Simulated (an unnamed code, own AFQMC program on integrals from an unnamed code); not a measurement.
# BCl3 (triplet): quantum Monte Carlo beside coupled cluster, cc-pVDZ

Aim: compute BCl3 (triplet) with auxiliary-field quantum Monte Carlo on the same integrals as coupled cluster, and set the energies side by side.

Method: cc-pVDZ, frozen cores; program: unnamed code, Gaussian basis, and an in-house AFQMC program on its integrals; all values are calculated.

The runs, in order: PBE (unrestricted); CCSD(T) on UHF; r2SCAN (unrestricted); PBE0 (unrestricted); B3LYP (unrestricted); wB97M-V (unrestricted); B2PLYP (unrestricted); CCSDT(Q) on UHF; CCSD(T) on UHF; CCSD(T) on UHF; PBE (unrestricted); r2SCAN (unrestricted); PBE0 (unrestricted); B3LYP (unrestricted); wB97M-V (unrestricted); B2PLYP (unrestricted); Phaseless AFQMC, CISD trial on UHF.

## Step 1: The system

The geometry is a PBE0/def2-TZVP stationary point (not a proven minimum) of the parent state, kept for this charge and spin.

4 atoms, charge 0, spin multiplicity 3.

Atoms are counted from 1 here; the program's logs count them from 0.

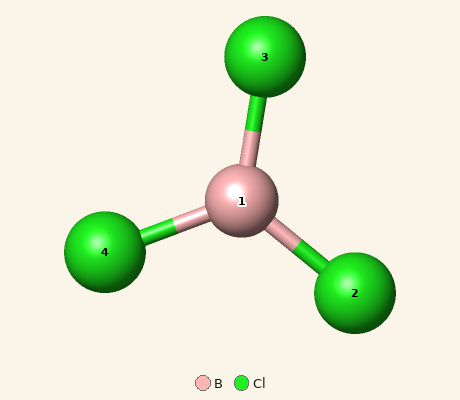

The structure; boron pink, chlorine green; atoms are numbered from 1 in the order of the file.

## Step 2: PBE (unrestricted)

Contents of in.yaml:

```yaml
crystal:
  periodic: [false, false, false]
  atoms:
    - {symbol: B, position_ang: [0.000000, 0.000000, 0.000000]}
    - {symbol: Cl, position_ang: [1.737304, 0.013098, -0.000100]}
    - {symbol: Cl, position_ang: [-0.879995, 1.497998, -0.002600]}
    - {symbol: Cl, position_ang: [-0.857309, -1.511096, 0.002700]}
basis:
  gaussian: {orbitals: cc-pVDZ}
magnetization: {spin_polarized: true, initial_magnetization: 2}
hamiltonian: {xc: {name: PBE}}
output: {orbitals: {seedname: orbitals}}
```

Run with:

```console
dft run in.yaml --threads 1 --pin off --events-out ev --progress --plain --max-ram 5632MiB --backend cpu
```

What it wrote:

```text
Functional definition: PBE
  name "PBE"
  cite "Perdew, Burke & Ernzerhof, Phys. Rev. Lett. 77, 3865 (1996) doi:10.1103/PhysRevLett.77.3865"
  parent pbe
  parameter kappa = 0.804
  parameter beta = 0.06672455060314922
  exchange = pbe_x(kappa = kappa, mu = beta*pi^2/3)
  correlation = pbe_c(beta = beta)
715 factors; integrals over basis functions are off by at most 7.6e-4 eV
mean field evaluation 1: about -38224.2581 eV, gradient 1.9e1 eV
mean field evaluation 2: about -38221.1026 eV, gradient 3.0e1 eV
mean field evaluation 4: about -38226.3254 eV, gradient 5.0e-1 eV
mean field evaluation 8: about -38226.3249 eV, gradient 3.2e-2 eV
mean field evaluation 16: about -38226.3249 eV, gradient 7.3e-5 eV
mean field evaluation 32: about -38225.7018 eV, gradient 8.9e-1 eV
mean field evaluation 64: about -38225.6332 eV, gradient 1.8e0 eV
mean field evaluation 96: about -38225.4554 eV, gradient 1.5e0 eV
mean field evaluation 128: about -38225.5170 eV, gradient 1.8e0 eV
mean field -38226.32490023 eV, -1404.7915293497 hartree, gradient 3.3e-6 eV, S^2 2.003426; 16 other end points of the search recorded, 0 dependent functions left out
reference -38226.32492867 eV, -1404.7915303951 hartree; 29, 27 occupied and 39, 41 virtual orbitals, 715 factors
Total energy: -38226.32492867 eV, -1404.7915303951 hartree
```

It took 14 s on 1 thread of AMD EPYC 7R13 (Zen 3), shared host; peak memory 1.6 GiB.

From the report: ⟨S²⟩ of the determinant 2.003 (pure triplet: 2.00).

## Step 3: CCSD(T) on UHF

Edit in.yaml of step 2 so:

```diff
@@ -10,3 +10,2 @@
 magnetization: {spin_polarized: true, initial_magnetization: 2}
-hamiltonian: {xc: {name: PBE}}
-output: {orbitals: {seedname: orbitals}}
+correlation: {method: ccsd_t, electrons: outside_noble_gas, hamiltonian_folder: ham}
```

Run with:

```console
dft run in.yaml --threads 1 --pin off --events-out ev --progress --plain --max-ram 16896MiB --backend cuda --devices 0, --max-vram 18GiB
```

What it wrote, shortened:

```text
Functional definition: HF
  name "HF"
  cite "Fock, Z. Phys. 61, 126 (1930) doi:10.1007/BF01340294"
  parent pbe
[...]
715 factors; integrals over basis functions are off by at most 7.6e-4 eV
[...]
mean field -38179.96388579 eV, -1403.0877934936 hartree, gradient 9.4e-6 eV, S^2 2.020142; 24 other end points of the search recorded, 0 dependent functions left out
determinant -38179.96388579 eV, -1403.0877934936 hartree, with singles and doubles -38193.90151306 eV, -1403.5999918486 hartree
determinant -38179.73198436 eV, -1403.0792712735 hartree, with singles and doubles -38193.53671003 eV, -1403.5865855847 hartree
determinant -38179.71506878 eV, -1403.0786496374 hartree, with singles and doubles -38193.99907248 eV, -1403.6035770912 hartree
determinant -38179.62596108 eV, -1403.0753749898 hartree, with singles and doubles -38194.06704675 eV, -1403.6060750995 hartree
[...]
determinant -38179.71506878 eV, -1403.0786496374 hartree, with singles and doubles -38194.05658072 eV, -1403.6056904799 hartree
determinant -38179.62596108 eV, -1403.0753749898 hartree, with singles and doubles -38194.06728185 eV, -1403.6060837394 hartree
determinant -38179.34159265 eV, -1403.0649246427 hartree, with singles and doubles -38193.55206105 eV, -1403.5871497240 hartree
16 core orbitals not correlated: weight in the atoms' cores, before any rotation towards them, 1.000 or more for the frozen orbitals, at most 0.000 for the correlated occupied ones
reference -38179.62596108 eV, -1403.0753749898 hartree; 13, 11 occupied and 39, 41 virtual orbitals, 715 factors
second order -13.50215100 eV of doubles, -0.00000000 eV of singles
cycle   1  -14.00661289 eV  change    -1.2e0 eV  update   7.8e-2
[...]
cycle  10  -14.44132376 eV  change   -6.4e-6 eV  update   2.3e-6
perturbative correction -0.46156629 eV, -0.0169622484 hartree
WARN: these amplitudes may be one of several solutions (largest doubles amplitude 0.04, level shift 1.90 eV)
Total energy: -38194.52885113 eV, -1403.6230460975 hartree
```

It took 25 s on 1 × NVIDIA H100 80GB HBM3 with 1 thread of AMD EPYC 7R13 (Zen 3), shared host; peak host memory 1.6 GiB.

From the report: ⟨S²⟩ of the determinant 2.036 (pure triplet: 2.00); correlation -14.9029 eV; T1 0.013; largest double amplitude 0.04. The report flags that the cluster equations may have other roots.

This run also writes the integrals to the folder ham.

## Step 4: r2SCAN (unrestricted)

Edit in.yaml of step 3 so:

```diff
@@ -10,2 +10,2 @@
 magnetization: {spin_polarized: true, initial_magnetization: 2}
-correlation: {method: ccsd_t, electrons: outside_noble_gas, hamiltonian_folder: ham}
+hamiltonian: {xc: {name: r2SCAN}}
```

Run with:

```console
dft run in.yaml --threads 1 --pin off --events-out ev --progress --plain --max-ram 5632MiB --backend cpu
```

What it wrote, shortened:

```text
Functional definition: r2SCAN
  name "r2SCAN"
  cite "Furness, Kaplan, Ning, Perdew & Sun, J. Phys. Chem. Lett. 11, 8208 (2020) doi:10.1021/acs.jpclett.0c02405"
  cite "Furness, Kaplan, Ning, Perdew & Sun, J. Phys. Chem. Lett. 11, 9248 (2020) doi:10.1021/acs.jpclett.0c03077"
  parent r2scan
[...]
715 factors; integrals over basis functions are off by at most 7.6e-4 eV
[...]
mean field -38239.78697197 eV, -1405.2862513612 hartree, gradient 2.5e-5 eV, S^2 2.007524; 15 other end points of the search recorded, 0 dependent functions left out
reference -38239.78697905 eV, -1405.2862516216 hartree; 29, 27 occupied and 39, 41 virtual orbitals, 715 factors
Total energy: -38239.78697905 eV, -1405.2862516216 hartree
```

It took 33 s on 1 thread of AMD EPYC 7R13 (Zen 3), shared host; peak memory 1.6 GiB.

From the report: ⟨S²⟩ of the determinant 2.008 (pure triplet: 2.00).

## Step 5: PBE0 (unrestricted)

Edit in.yaml of step 4 so:

```diff
@@ -10,2 +10,3 @@
 magnetization: {spin_polarized: true, initial_magnetization: 2}
-hamiltonian: {xc: {name: r2SCAN}}
+hamiltonian: {xc: {name: PBE0}}
+output: {orbitals: {seedname: orbitals}}
```

The command is unchanged.

What it wrote:

```text
Functional definition: PBE0
  name "PBE0"
  cite "Adamo & Barone, J. Chem. Phys. 110, 6158 (1999) doi:10.1063/1.478522"
  cite "Perdew, Burke & Ernzerhof, Phys. Rev. Lett. 77, 3865 (1996) doi:10.1103/PhysRevLett.77.3865"
  parent pbe
  parameter a = 0.25
  parameter kappa = 0.804
  parameter beta = 0.06672455060314922
  exchange = (1 - a)*pbe_x(kappa = kappa, mu = beta*pi^2/3) + a*exact_x
  correlation = pbe_c(beta = beta)
715 factors; integrals over basis functions are off by at most 7.6e-4 eV
mean field evaluation 1: about -38228.1916 eV, gradient 1.1e1 eV
mean field evaluation 2: about -38227.9610 eV, gradient 1.4e1 eV
mean field evaluation 4: about -38229.0102 eV, gradient 3.0e-1 eV
mean field evaluation 8: about -38229.1772 eV, gradient 1.7e-2 eV
mean field evaluation 16: about -38229.1772 eV, gradient 2.1e-5 eV
mean field -38229.17717188 eV, -1404.8963483996 hartree, gradient 2.0e-5 eV, S^2 2.007368; 1 other end points of the search recorded, 0 dependent functions left out
reference -38229.17719319 eV, -1404.8963491829 hartree; 29, 27 occupied and 39, 41 virtual orbitals, 715 factors
Total energy: -38229.17719319 eV, -1404.8963491829 hartree
```

Wall time 2.8 s (1 thread of AMD EPYC 7R13 (Zen 3), shared host); peak memory 1.6 GiB.

From the report: ⟨S²⟩ of the determinant 2.007 (pure triplet: 2.00).

## Step 6: B3LYP (unrestricted)

Edit in.yaml of step 5 so:

```diff
@@ -10,3 +10,2 @@
 magnetization: {spin_polarized: true, initial_magnetization: 2}
-hamiltonian: {xc: {name: PBE0}}
-output: {orbitals: {seedname: orbitals}}
+hamiltonian: {xc: {name: B3LYP}}
```

Same command.

What it wrote, shortened:

```text
Functional definition: B3LYP
  name "B3LYP"
  cite "Stephens, Devlin, Chabalowski & Frisch, J. Phys. Chem. 98, 11623 (1994) doi:10.1021/j100096a001"
  cite "Becke, Phys. Rev. A 38, 3098 (1988) doi:10.1103/PhysRevA.38.3098"
  cite "Lee, Yang & Parr, Phys. Rev. B 37, 785 (1988) doi:10.1103/PhysRevB.37.785"
  cite "Vosko, Wilk & Nusair, Can. J. Phys. 58, 1200 (1980) doi:10.1139/p80-159"
[...]
715 factors; integrals over basis functions are off by at most 7.6e-4 eV
[...]
mean field -38243.52649028 eV, -1405.4236761243 hartree, gradient 7.2e-6 eV, S^2 2.005951; 1 other end points of the search recorded, 0 dependent functions left out
reference -38243.52670716 eV, -1405.4236840947 hartree; 29, 27 occupied and 39, 41 virtual orbitals, 715 factors
Total energy: -38243.52670716 eV, -1405.4236840947 hartree
```

Run time: 2.9 s. Hardware: 1 thread of AMD EPYC 7R13 (Zen 3), shared host; peak memory 1.6 GiB.

From the report: ⟨S²⟩ of the determinant 2.006 (pure triplet: 2.00).

## Step 7: wB97M-V (unrestricted)

Edit in.yaml of step 6 so:

```diff
@@ -10,2 +10,3 @@
 magnetization: {spin_polarized: true, initial_magnetization: 2}
-hamiltonian: {xc: {name: B3LYP}}
+hamiltonian: {xc: {name: wB97M-V}}
+output: {orbitals: {seedname: orbitals}}
```

The command is unchanged.

What it wrote, shortened:

```text
Functional definition: wB97M-V
  name "wB97M-V"
  cite "Mardirossian & Head-Gordon, J. Chem. Phys. 144, 214110 (2016) doi:10.1063/1.4952647"
  cite "Becke, J. Chem. Phys. 107, 8554 (1997) doi:10.1063/1.475007"
  cite "Vydrov & Van Voorhis, J. Chem. Phys. 133, 244103 (2010) doi:10.1063/1.3521275"
  # Of w^i u^j: cxij and so on, Table III.
[...]
  gx(w, u) = 1 - cx + cx01*u + cx10*w
  gss(w, u) = css00 + css04*u^4 + css10*w + css20*w^2 + css43*w^4*u^3
  gos(w, u) = cos00 + cos10*w + (cos20 + cos21*u)*w^2 + (cos60 + cos61*u)*w^6
[...]
      + integral(e_c_pw_mod_opposite_spin*gos(b97_w_opposite, b97_u_opposite)) + vv10(b, c)
715 factors; integrals over basis functions are off by at most 7.6e-4 eV
165 factors; integrals over basis functions are off by at most 1.2e-5 eV
[...]
mean field -38239.86244027 eV, -1405.2890247702 hartree, gradient 2.1e-5 eV, S^2 2.006151; 4 other end points of the search recorded, 0 dependent functions left out
reference -38239.86246851 eV, -1405.2890258082 hartree; 29, 27 occupied and 39, 41 virtual orbitals, 715 factors
Total energy: -38239.86246851 eV, -1405.2890258082 hartree
```

Run time: 14 s. Hardware: 1 thread of AMD EPYC 7R13 (Zen 3), shared host; peak memory 1.6 GiB.

From the report: ⟨S²⟩ of the determinant 2.006 (pure triplet: 2.00).

## Step 8: B2PLYP (unrestricted)

Edit in.yaml of step 7 so:

```diff
@@ -10,3 +10,3 @@
 magnetization: {spin_polarized: true, initial_magnetization: 2}
-hamiltonian: {xc: {name: wB97M-V}}
-output: {orbitals: {seedname: orbitals}}
+hamiltonian: {xc: {name: B2PLYP}}
+correlation: {electrons: outside_noble_gas}
```

The command is unchanged.

What it wrote, shortened:

```text
Functional definition: B2PLYP
  name "B2PLYP"
  cite "Grimme, J. Chem. Phys. 124, 034108 (2006) doi:10.1063/1.2148954"
  cite "Becke, Phys. Rev. A 38, 3098 (1988) doi:10.1103/PhysRevA.38.3098"
  cite "Lee, Yang & Parr, Phys. Rev. B 37, 785 (1988) doi:10.1103/PhysRevB.37.785"
[...]
715 factors; integrals over basis functions are off by at most 7.6e-4 eV
[...]
mean field -38224.86817509 eV, -1404.7379956882 hartree, gradient 8.4e-6 eV, S^2 2.014639; 6 other end points of the search recorded, 0 dependent functions left out
16 core orbitals not correlated: weight in the atoms' cores, before any rotation towards them, 1.000 or more for the frozen orbitals, at most 0.000 for the correlated occupied ones
reference -38224.86831264 eV, -1404.7380007431 hartree; 13, 11 occupied and 39, 41 virtual orbitals, 715 factors
second order -16.64282695 eV of doubles, -0.00000000 eV of singles
Total energy: -38229.36187592 eV, -1404.9031361477 hartree
```

Wall time 6.5 s (1 thread of AMD EPYC 7R13 (Zen 3), shared host); peak memory 1.6 GiB.

From the report: ⟨S²⟩ of the determinant 2.015 (pure triplet: 2.00).

## Step 9: CCSDT(Q) on UHF

Edit in.yaml of step 8 so:

```diff
@@ -10,3 +10,2 @@
 magnetization: {spin_polarized: true, initial_magnetization: 2}
-hamiltonian: {xc: {name: B2PLYP}}
-correlation: {electrons: outside_noble_gas}
+correlation: {method: ccsdt_q, electrons: outside_noble_gas}
```

Run with:

```console
dft run in.yaml --threads 1 --pin off --events-out ev --progress --plain --max-ram 16896MiB --backend cuda --devices 0, --max-vram 18GiB
```

What it wrote, shortened:

```text
Functional definition: HF
  name "HF"
  cite "Fock, Z. Phys. 61, 126 (1930) doi:10.1007/BF01340294"
  parent pbe
[...]
1331 factors; integrals over basis functions are off by at most 1.3e-7 eV
[...]
mean field -38179.96408599 eV, -1403.0878008511 hartree, gradient 5.8e-6 eV, S^2 2.020142; 24 other end points of the search recorded, 0 dependent functions left out
determinant -38179.96408599 eV, -1403.0878008511 hartree, with singles and doubles -38193.90173817 eV, -1403.6000001212 hartree
determinant -38179.73219374 eV, -1403.0792789679 hartree, with singles and doubles -38193.53694543 eV, -1403.5865942355 hartree
determinant -38179.71526869 eV, -1403.0786569838 hartree, with singles and doubles -38193.99929574 eV, -1403.6035852959 hartree
determinant -38179.62615948 eV, -1403.0753822808 hartree, with singles and doubles -38194.06727035 eV, -1403.6060833168 hartree
[...]
determinant -38179.71526869 eV, -1403.0786569838 hartree, with singles and doubles -38194.05680363 eV, -1403.6056986719 hartree
determinant -38179.62615948 eV, -1403.0753822808 hartree, with singles and doubles -38194.06750535 eV, -1403.6060919529 hartree
determinant -38179.34179944 eV, -1403.0649322420 hartree, with singles and doubles -38193.55229671 eV, -1403.5871583845 hartree
16 core orbitals not correlated: weight in the atoms' cores, before any rotation towards them, 1.000 or more for the frozen orbitals, at most 0.000 for the correlated occupied ones
reference -38179.62615948 eV, -1403.0753822808 hartree; 13, 11 occupied and 39, 41 virtual orbitals, 1331 factors
second order -13.50217990 eV of doubles, -0.00000000 eV of singles
cycle   1  -14.00664004 eV  change    -1.2e0 eV  update   9.4e-2
[...]
cycle  16  -14.93414530 eV  change   -1.8e-6 eV  update   5.0e-7
perturbative correction -0.04621753 eV, -0.0016984630 hartree
WARN: these amplitudes may be one of several solutions (largest doubles amplitude 0.05, level shift 1.90 eV)
Total energy: -38194.60652231 eV, -1403.6259004607 hartree
```

Run time: 70 s. Hardware: 1 × NVIDIA H100 80GB HBM3 with 1 thread of AMD EPYC 7R13 (Zen 3), shared host; peak host memory 1.6 GiB.

From the report: ⟨S²⟩ of the determinant 2.036 (pure triplet: 2.00); correlation -14.9804 eV; T1 0.014; largest double amplitude 0.05. The report flags that the cluster equations may have other roots.

## Step 10: CCSD(T) on UHF

Edit in.yaml of step 9 so:

```diff
@@ -8,4 +8,4 @@
 basis:
-  gaussian: {orbitals: cc-pVDZ}
+  gaussian: {orbitals: def2-TZVPP}
 magnetization: {spin_polarized: true, initial_magnetization: 2}
-correlation: {method: ccsdt_q, electrons: outside_noble_gas}
+correlation: {method: ccsd_t, electrons: outside_noble_gas}
```

Launched as before.

What it wrote, shortened:

```text
Functional definition: HF
  name "HF"
  cite "Fock, Z. Phys. 61, 126 (1930) doi:10.1007/BF01340294"
  parent pbe
[...]
955 factors; integrals over basis functions are off by at most 7.1e-4 eV
[...]
mean field -38180.98770350 eV, -1403.1254181007 hartree, gradient 3.3e-6 eV, S^2 2.025774; 24 other end points of the search recorded, 0 dependent functions left out
determinant -38180.98770350 eV, -1403.1254181007 hartree, with singles and doubles -38199.97260101 eV, -1403.8231002158 hartree
determinant -38180.79247451 eV, -1403.1182435675 hartree, with singles and doubles -38199.63492023 eV, -1403.8106906758 hartree
determinant -38180.68386469 eV, -1403.1142522302 hartree, with singles and doubles -38200.06025573 eV, -1403.8263214672 hartree
determinant -38180.56762160 eV, -1403.1099803755 hartree, with singles and doubles -38200.07470999 eV, -1403.8268526516 hartree
[...]
determinant -38180.68386469 eV, -1403.1142522302 hartree, with singles and doubles -38200.06105708 eV, -1403.8263509163 hartree
determinant -38180.56762160 eV, -1403.1099803755 hartree, with singles and doubles -38200.07501721 eV, -1403.8268639417 hartree
determinant -38180.33255256 eV, -1403.1013417477 hartree, with singles and doubles -38199.59531343 eV, -1403.8092351530 hartree
16 core orbitals not correlated: weight in the atoms' cores, before any rotation towards them, 1.000 or more for the frozen orbitals, at most 0.000 for the correlated occupied ones
reference -38180.56762160 eV, -1403.1099803755 hartree; 13, 11 occupied and 128, 130 virtual orbitals, 955 factors
second order -18.32982186 eV of doubles, -0.00000000 eV of singles
cycle   1  -18.91448077 eV  change    -1.4e0 eV  update   8.9e-2
[...]
cycle  10  -19.50740175 eV  change   -1.3e-5 eV  update   6.2e-6
perturbative correction -1.02319287 eV, -0.0376016445 hartree
WARN: these amplitudes may be one of several solutions (largest doubles amplitude 0.04, level shift 1.75 eV)
Total energy: -38201.09821622 eV, -1403.8644658116 hartree
```

Run time: 30 s. Hardware: 1 × NVIDIA H100 80GB HBM3 with 1 thread of AMD EPYC 7R13 (Zen 3), shared host; peak host memory 1.6 GiB.

From the report: ⟨S²⟩ of the determinant 2.046 (pure triplet: 2.00); correlation -20.5306 eV; T1 0.014; largest double amplitude 0.04. The report flags that the cluster equations may have other roots.

## Step 11: CCSD(T) on UHF

Edit in.yaml of step 10 so:

```diff
@@ -8,3 +8,3 @@
 basis:
-  gaussian: {orbitals: def2-TZVPP}
+  gaussian: {orbitals: "def2-QZVPP.json"}
 magnetization: {spin_polarized: true, initial_magnetization: 2}
```

The command is unchanged.

What it wrote, shortened:

```text
Functional definition: HF
  name "HF"
  cite "Fock, Z. Phys. 61, 126 (1930) doi:10.1007/BF01340294"
  parent pbe
[...]
1601 factors; integrals over basis functions are off by at most 9.4e-4 eV
[...]
mean field -38182.09408190 eV, -1403.1660767567 hartree, gradient 2.2e-6 eV, S^2 2.026475; 25 other end points of the search recorded, 0 dependent functions left out
determinant -38182.09408190 eV, -1403.1660767567 hartree, with singles and doubles -38202.83436256 eV, -1403.9282680128 hartree
determinant -38181.90030048 eV, -1403.1589554212 hartree, with singles and doubles -38202.49354842 eV, -1403.9157433241 hartree
determinant -38181.78293661 eV, -1403.1546423783 hartree, with singles and doubles -38202.91865305 eV, -1403.9313656313 hartree
determinant -38181.66264944 eV, -1403.1502219064 hartree, with singles and doubles -38202.76462260 eV, -1403.9257051167 hartree
[...]
determinant -38181.78293661 eV, -1403.1546423783 hartree, with singles and doubles -38202.75043521 eV, -1403.9251837396 hartree
determinant -38181.66264944 eV, -1403.1502219064 hartree, with singles and doubles -38202.76477534 eV, -1403.9257107296 hartree
determinant -38181.43101992 eV, -1403.1417096787 hartree, with singles and doubles -38202.28475924 eV, -1403.9080704633 hartree
16 core orbitals not correlated: weight in the atoms' cores, before any rotation towards them, 1.000 or more for the frozen orbitals, at most 0.000 for the correlated occupied ones
reference -38181.66264944 eV, -1403.1502219063 hartree; 13, 11 occupied and 238, 240 virtual orbitals, 1601 factors
second order -20.08519029 eV of doubles, -0.00000000 eV of singles
cycle   1  -20.51103108 eV  change    -1.3e0 eV  update   9.0e-2
[...]
cycle  11  -21.10211309 eV  change    1.0e-5 eV  update   3.6e-6
perturbative correction -1.19345085 eV, -0.0438585098 hartree
WARN: these amplitudes may be one of several solutions (largest doubles amplitude 0.03, level shift 1.70 eV)
Total energy: -38203.95821338 eV, -1403.9695687689 hartree
```

Wall time 3.3 min (1 × NVIDIA H100 80GB HBM3 with 1 thread of AMD EPYC 7R13 (Zen 3), shared host); peak host memory 2.5 GiB.

From the report: ⟨S²⟩ of the determinant 2.048 (pure triplet: 2.00); correlation -22.2956 eV; T1 0.014; largest double amplitude 0.03. The report flags that the cluster equations may have other roots.

## Step 12: PBE (unrestricted)

Edit in.yaml of step 11 so:

```diff
@@ -8,4 +8,5 @@
 basis:
-  gaussian: {orbitals: "def2-QZVPP.json"}
+  gaussian: {orbitals: def2-TZVP}
 magnetization: {spin_polarized: true, initial_magnetization: 2}
-correlation: {method: ccsd_t, electrons: outside_noble_gas}
+hamiltonian: {xc: {name: PBE}}
+output: {orbitals: {seedname: orbitals}}
```

Launched as before.

What it wrote, shortened:

```text
Functional definition: PBE
  name "PBE"
  cite "Perdew, Burke & Ernzerhof, Phys. Rev. Lett. 77, 3865 (1996) doi:10.1103/PhysRevLett.77.3865"
  parent pbe
[...]
937 factors; their error is unknown
[...]
mean field -38227.52903029 eV, -1404.8357803135 hartree, gradient 6.5e-6 eV, S^2 2.004455; 15 other end points of the search recorded, 0 dependent functions left out
reference -38227.52906751 eV, -1404.8357816813 hartree; 29, 27 occupied and 113, 115 virtual orbitals, 937 factors
Total energy: -38227.52906751 eV, -1404.8357816813 hartree
```

Wall time 13 s (1 × NVIDIA H100 80GB HBM3 with 1 thread of AMD EPYC 7R13 (Zen 3), shared host); peak host memory 1.6 GiB.

From the report: ⟨S²⟩ of the determinant 2.004 (pure triplet: 2.00).

(Continued in part 2 of 2.)
